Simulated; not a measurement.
**Band-structure calculation, with input and output: C**

The run: band-structure calculation of C (R-3m, 8 atoms in the cell). Method and program: DFT, PBE, plane waves, PAW, no spin polarisation.

The structure derives from a Materials Project entry. The geometry comes from this level: r2scan-rvv10.

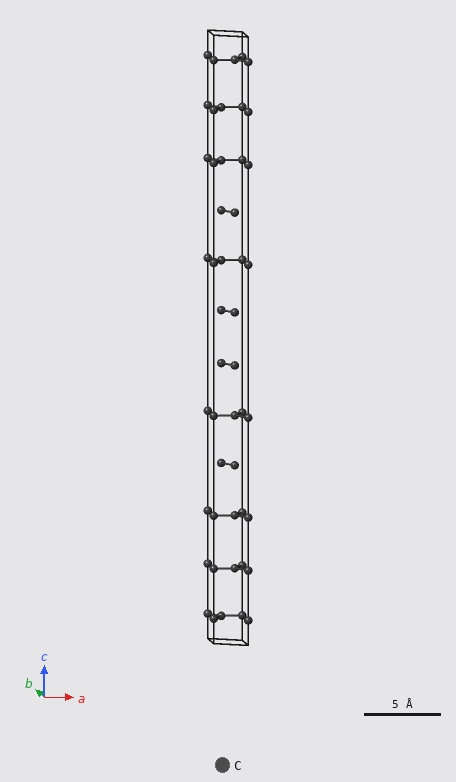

The structure as given in the input (ball-and-stick view of the cell 3 times as large as that of the calculation, set on its symmetry axes, seen at an oblique angle). An atom can appear more than once, as a periodic image.

## The input
```yaml
crystal:
  lattice:
    - [1.2275199234, 0.7087089582, 13.6213247542]
    - [-1.2275199234, 0.7087089582, 13.6213247542]
    - [0.0, -1.4174179164, 13.6213247542]
  atoms:
    - { symbol: C, position: [0.041020043, 0.041020043, 0.041020043] }
    - { symbol: C, position: [0.8768763438, 0.8768763438, 0.8768763438] }
    - { symbol: C, position: [0.7897909131, 0.7897909131, 0.7897909131] }
    - { symbol: C, position: [0.1231236562, 0.1231236562, 0.1231236562] }
    - { symbol: C, position: [0.958979957, 0.958979957, 0.958979957] }
    - { symbol: C, position: [0.3743530958, 0.3743530958, 0.3743530958] }
    - { symbol: C, position: [0.2102090869, 0.2102090869, 0.2102090869] }
    - { symbol: C, position: [0.6256469042, 0.6256469042, 0.6256469042] }
kpoints:
  mp_grid: { grid: [12, 12, 12] }
  band_path:
    path:
      - [[0.0, 0.0, 0.0], [0.5, 0.5, 0.5], [0.831528629707, 0.168471370293, 0.5]]
      - [[0.5, -0.168471370293, 0.168471370293], [0.5, 9.302330705538e-16, -2.713098091101e-16], [0.0, 0.0, 0.0], [0.3342356851465, -0.3342356851465, -3.195776454658e-19]]
      - [[0.6657643148535, 5.882442685223e-16, 0.3342356851465], [0.5, -1.185456606918e-16, 0.5], [0.0, 0.0, 0.0]]
    npoints: 10
hamiltonian:
  xc: pbe
scf:
  occupations: { method: fermi_dirac, width: 0.02 }
  n_extra_bands: 6
output:
  forces: true
  stress: true
  eigenvalues: true
```

Run as:
```bash
dft run input.yaml --threads 4 --pin off --max-ram 5529MiB --backend cpu --events-out ev --progress --plain --runs-dir out
```

## Log
```
basis.fft_grid_basis auto: the FFT boxes are laid along the combinations [[1, 0, -1], [0, 1, -1], [0, 0, 1]] of the cell's own vectors, 2.455, 2.455 and 13.695 Å long. The dense box has 18×18×96 points. Along the cell's own vectors, as sized, it would have 96×96×96, 28.44 times as many. Of the 12 symmetry operations that the crystal satisfies within crystal.symmetry.tolerance (time reversal apart; of a slab, those that keep its plane) the dense box along the cell's own vectors carries 12, and the one as laid loses 8 of those. basis.fft_grid_basis: typed keeps the cell's own vectors: state it where this run's energies or levels are differenced outside the engine with another run's, or held beside a run that keeps those vectors.
scf.n_extra_bands = 6 over 16 filled bands (N_el = 32.0): the run solves 22 bands
Engine: dft, aarch64-unknown-linux-gnu
Pseudopotentials: kind: paw
Pseudopotential: C, paw, valence charge 4, recommended cutoff 420 eV (normal), C.paw
Functional definition: PBE
  parameter kappa = 0.804
  parameter beta = 0.06672455060314922
  exchange = pbe_x(kappa = kappa, mu = beta*pi^2/3)
  correlation = pbe_c(beta = beta)
Crystal: 8 atoms, lattice volume = 71.100 Å³
Basis set: ecut = 420 eV, 1347 PW (Γ), FFT grids on a1−a3, a2−a3, a3, exchange–correlation on 36×36×192 points (8 copies of the dense FFT grid, shifted against one another)
Bands: 22, of which v1, the nominal top of the filled ones, is band 16 counted from 1 (15 counted from 0)
Symmetry: 12 space group operations
Space group: R-3m (ITA 166), of the structure as read, at distance tolerance 4.1e-5 Å
k-points: 189 of 1728
Non-local potential: C, projectors of the file, l = 0: 2, l = 1: 2, l = 2: 1
PAW form: soft (Blöchl's): semilocal exchange-correlation on the pseudo side does not see the compensation charge
PAW one-centre angular grid: C, 110 points (default); XC on 64 Gauss nodes
Initial density: superposition of atomic densities (neutral atoms: chi_scale 0, normalization atom), corrected by the library's trained network
Initial wavefunctions: pseudopotential atomic-orbital guess
Functional: x = pbe(κ = 0.804, μ = 0.2195149727645171), c = pbe(β = 0.06672455060314922)
SCF iter   1: F=—  HF=-2007.413449 eV  |F-HF|=—  |Δ(HF+E_count)|=         —  Δρ=2.58e-3  dr2=5.47e-3  ethr=1.77e-3  ⟨swp⟩=7.5  Hψ=22384  notcnv=0  defer=1
preconditioner: auto → LDOS  [insulator: Δε(μ)=0.141 eV  Ē_g=14.932 eV  σ=0.020 eV  W_gap=0.53  n_scr=10 (ndim 8)  ℏωp=24.9 eV  f_vac=0.016  D(μ)=0.78/eV (n_scr^D=6)  ε∞_Penn≈3.8  β→1.0]
SCF iter   2: F=—  HF=-2007.414457 eV  |F-HF|=—  |Δ(HF+E_count)|=   1.01e-3  Δρ=1.04e-3  dr2=1.49e-3  ethr=1.71e-5  ⟨swp⟩=2.2  Hψ=9403  notcnv=0  defer=310
SCF iter   3: F=—  HF=-2007.414153 eV  |F-HF|=—  |Δ(HF+E_count)|=   3.04e-4  Δρ=4.80e-4  dr2=5.56e-4  ethr=4.65e-6  ⟨swp⟩=2.1  Hψ=7393  notcnv=0  defer=310
SCF iter   4: F=—  HF=-2007.414023 eV  |F-HF|=—  |Δ(HF+E_count)|=   1.30e-4  Δρ=1.17e-4  dr2=1.40e-5  ethr=1.74e-6  ⟨swp⟩=2.0  Hψ=5309  notcnv=0  defer=310
SCF iter   5: F=—  HF=-2007.413994 eV  |F-HF|=—  |Δ(HF+E_count)|=   2.95e-5  Δρ=3.87e-5  dr2=1.20e-6  ethr=4.36e-8  ⟨swp⟩=2.2  Hψ=6359  notcnv=0  defer=310
SCF iter   6: F=—  HF=-2007.413995 eV  |F-HF|=—  |Δ(HF+E_count)|=   7.56e-7  Δρ=2.09e-5  dr2=3.00e-7  ethr=3.76e-9  ⟨swp⟩=2.0  Hψ=6889  notcnv=0  defer=310
SCF iter   7: F=-2007.413995 eV  HF=-2007.413995 eV  |F-HF|=1.63e-8  |Δ(HF+E_count)|=   3.71e-8  Δρ=5.49e-6  dr2=9.63e-9  ethr=3.13e-10  ⟨swp⟩=9.8  Hψ=19733  notcnv=0
SCF 1 converged in 7 iterations: F = -2007.413995 eV  dr2 = 9.63e-9
  greatest PAW one-centre occupation: 0.676 electrons in one spin orbital (limit 2), on the C atom at site 4 (counted from 0), in its partial waves of l = 0
NSCF: frozen V_eff on 73 k-points
SCF converged after 7 iterations
Free energy (F): -2007.413995 eV
Harris-Foulkes:  -2007.413995 eV  (|F-HF|=1.63e-8)
Internal energy: -2007.413172 eV  (E = F + TS)
E sigma→0 (E₀):  -2007.413583 eV
Entropy (-TS):   -0.000822 eV (-0.103 meV/atom)
Fermi energy:    6.904638 eV
--- Per-component energies (eV) ---
  E_band       = -72.410377
  E_kinetic    = 730.434772
  E_local      = -1269.362430  (includes V_loc(G=0)·N_el)
  E_nonlocal   = 219.165212
  E_hartree    = 389.384954
  E_xc         = -384.904125
  E_vxc        = -476.629625  (∫ρ·V_xc dr)
  E_paw        = -795.047147  (= ΣΔE_a)
  E_vpaw       = -54.788139  (= ΣTr[D̂ρ^β])
  E_aug_tail   = 0.000061  (compensation charges beyond the density's cutoff)
  E_ewald      = -897.084467
  E_smearing   = -0.000822  (= −TS)
  E_closure    = -0.000000  (closes the sum)
  Σ components = -2007.413995   (vs F -2007.413995, Δ=0.00e0)
--- Forces (eV/Å), atoms counted from 1 ---
  atom   1  C      0.00000000     0.00000000    -0.00224268
  atom   2  C      0.00000000     0.00000000    -0.00511942
  atom   3  C      0.00000000     0.00000000     0.02159098
  atom   4  C     -0.00000000    -0.00000000     0.00511942
  atom   5  C      0.00000000    -0.00000000     0.00224268
  atom   6  C      0.00000000    -0.00000000     0.00090547
  atom   7  C      0.00000000    -0.00000000    -0.02159098
  atom   8  C      0.00000000     0.00000000    -0.00090547
  max |Σ_I F_I| component: 1.85e-17 eV/Å
--- Stress (GPa, compression-positive) ---
        5.456878       0.000000      -0.000000
        0.000000       5.456878      -0.000000
       -0.000000      -0.000000       3.256544
  P = ⅓ Tr σ = 4.7234 GPa (47.234 kbar)
--- Band table (eV; the first three rows and the last of 189) ---
  k-point 0: bands = ["-12.8289", "-12.7115", "-12.6814", "-12.5552", "-1.6356", "-0.8685", "-0.7371", "0.2029", "3.8940", "3.8940", "3.8964", "3.8964", "3.9066", "3.9066", "3.9091", "3.9091", "11.0250", "13.4263", "13.7018", "15.3330", "15.3330", "15.3386"]
  k-point 1: bands = ["-12.6622", "-12.5471", "-12.5152", "-12.3915", "-1.4319", "-0.6803", "-0.5291", "0.3926", "3.2330", "3.2380", "3.2537", "3.2605", "3.5475", "3.5503", "3.5644", "3.5694", "11.2301", "13.5648", "13.9243", "15.3944", "15.4048", "15.4583"]
  k-point 2: bands = ["-12.1639", "-12.0551", "-12.0189", "-11.9021", "-0.8252", "-0.1137", "0.0826", "0.9560", "1.5708", "1.5837", "1.6089", "1.6239", "2.7390", "2.7431", "2.7623", "2.7696", "11.8466", "14.0126", "14.5257", "15.3132", "15.3594", "15.4532"]
  k-point 188: bands = ["-12.8036", "-12.7774", "-12.6132", "-12.5828", "-1.4611", "-1.3448", "-0.1895", "-0.0476", "3.8922", "3.8922", "3.9012", "3.9012", "3.9015", "3.9015", "3.9107", "3.9107", "11.6146", "11.8645", "15.3280", "15.3280", "15.3530", "15.3530"]
```

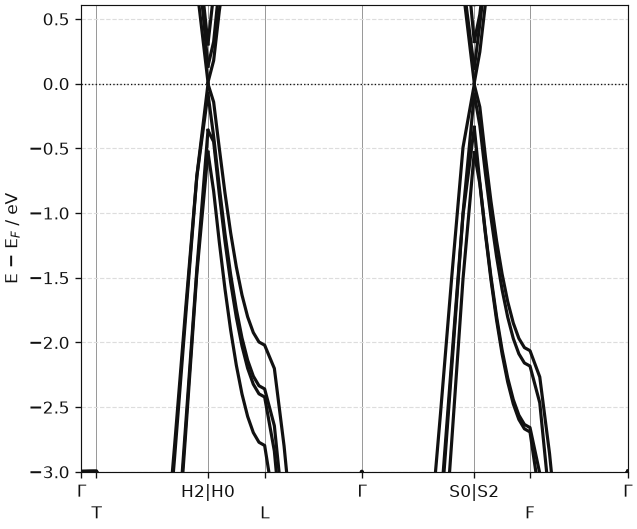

Band structure along Γ–T–H2|H0–L–Γ–S0|S2–F–Γ, with energies from the Fermi level.

## Summary

| quantity | value |
| --- | --- |
| outcome | converged |
| space group (tolerance 0.01 Å) | R-3m (166) |
| electrons treated | 32 |
| free energy | −2007.4140 eV |
| Fermi energy | 6.905 eV |
| band gap | none (metallic) |
| pressure | 4.72 GPa |
| largest force (length of the vector) | 0.022 eV/Å |
| hardware | 4 threads of Arm Neoverse V1, 24 GiB of memory available, shared host |
| wall time | 6 s (CPU time 23 s) |
| peak memory | 0.5 GiB |
